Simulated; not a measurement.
## STM study: CaAl2Ge2(001) (P-3m1 bulk, 9 atomic planes (those closer than 0.6 Å count as one), 11 Å, Ge-terminated, slab composition Ge4Al4Ca)

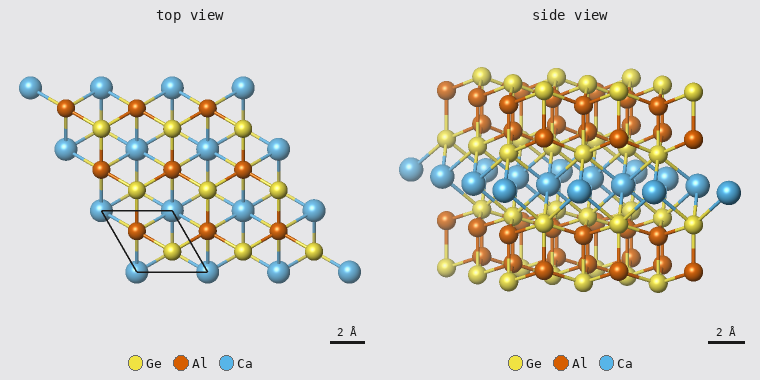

The relaxed structure from above and from the side.

Level of theory: DFT PBE, scalar-relativistic, plane waves, PAW. Cutoff 420 eV, 18 × 18 k-points, Gaussian smearing 0.1 eV, dipole correction. The slab is a cut without reconstruction beyond its cell, at the source's lattice constants, with its lower half held fixed and the rest relaxed. No spin polarisation. The run couldn't confirm all of its levels under its output density. The run warns that the functional's potential is rough in the thin density of the vacuum, where the tip is; weak contrasts and barriers may feel it.

Model: Tersoff–Hamann, s-wave tip, no tip–sample forces. Bias windows are sharp sums over the levels of the k mesh.

```xyz
9
Lattice="4.1759 0.0000 0.0000 -2.0880 3.6164 0.0000 0.0000 0.0000 30.5904" Properties=species:S:1:pos:R:3 pbc="T T T"
Ge    0.0000    2.4110   10.0000
Al    2.0880    1.2055   10.7789
Al    0.0000    2.4110   12.6348
Ge    2.0880    1.2055   13.4137
Ca    0.0000    0.0000   15.3463
Ge    0.0000    2.4110   17.1948
Al    2.0880    1.2055   18.1839
Al    0.0000    2.4110   19.9088
Ge    2.0880    1.2055   20.8314
```

## 1. One image

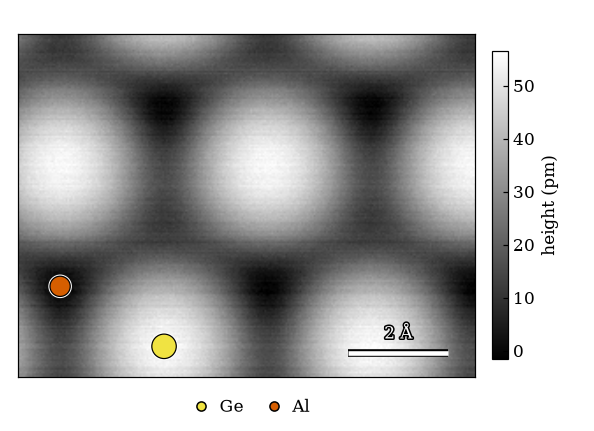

Constant-current image at a set point of 8.4 × 10⁻⁵ e/Å³ of this surface, sample bias +1.50 V. The atoms seen from above are drawn over one corner (deeper ones smaller). Noise was added to mimic a scan.

> Assign the bright and dark features to the surface structure.

The brightest spots lie over the top Ge atoms; the darkest points are over the Al atoms 0.9 Å below the top plane. The corrugation is 55 pm at a mean tip height of 3.0 Å.

## 2. Approach curves

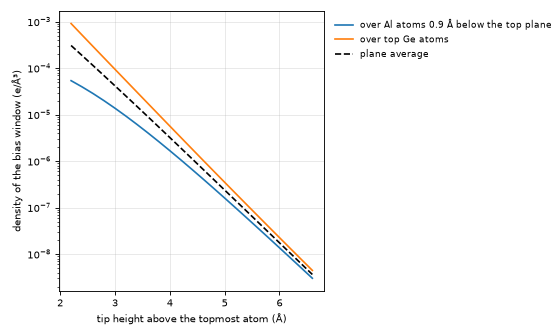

Approach curves over this surface at a sample bias of −0.25 V.

> Estimate the decay constant and the apparent barrier, and compare with the vacuum level, which the run puts 5.16 eV above zero bias.

Near 4 Å the plane average falls as exp(−2.59 z/Å), a factor of 13 per ångström, which gives an apparent barrier of 6.4 eV (0.952 eV Å² times the slope squared). The apparent barrier is above 5.16 eV. The value exceeds even the 5.41 eV between the vacuum level and the deepest states of the window, so their depth alone doesn't explain it. States away from the zone centre decay faster, since their momentum along the surface adds to the barrier, and that may account for the rest.

## 3. Barrier map

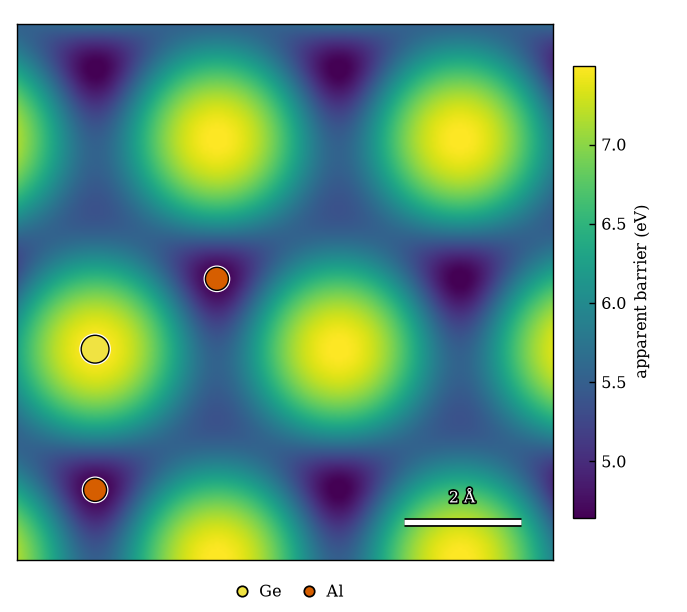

Map of the apparent barrier height, 0.952 eV Å² × (d ln I/dz)², 3.8 Å above this surface at −0.25 V; lighter colours are higher.

> Where is the apparent barrier highest and lowest, and over what range?

It is highest, 7.5 eV, over the top Ge atoms, and lowest, 4.6 eV, over the Al atoms 0.9 Å below the top plane. The vacuum level lies 5.16 eV above zero bias. The high values lie on or round the bright spots: there the density falls fastest, as the corrugation dies out with height.

Of two timed runs behind this (inputs of 9 atoms), the shorter took 2.2 min of wall time and the longer 2.6 min, on one thread of Arm Neoverse V1. Among them: PBE relaxation, 2.6 min. Launch command: `dft run input.yaml --threads 1 --pin off --max-ram 2211MiB --backend cpu --events-out ev --progress --plain --runs-dir out`. The hosts were shared with other jobs. The program was a development build.
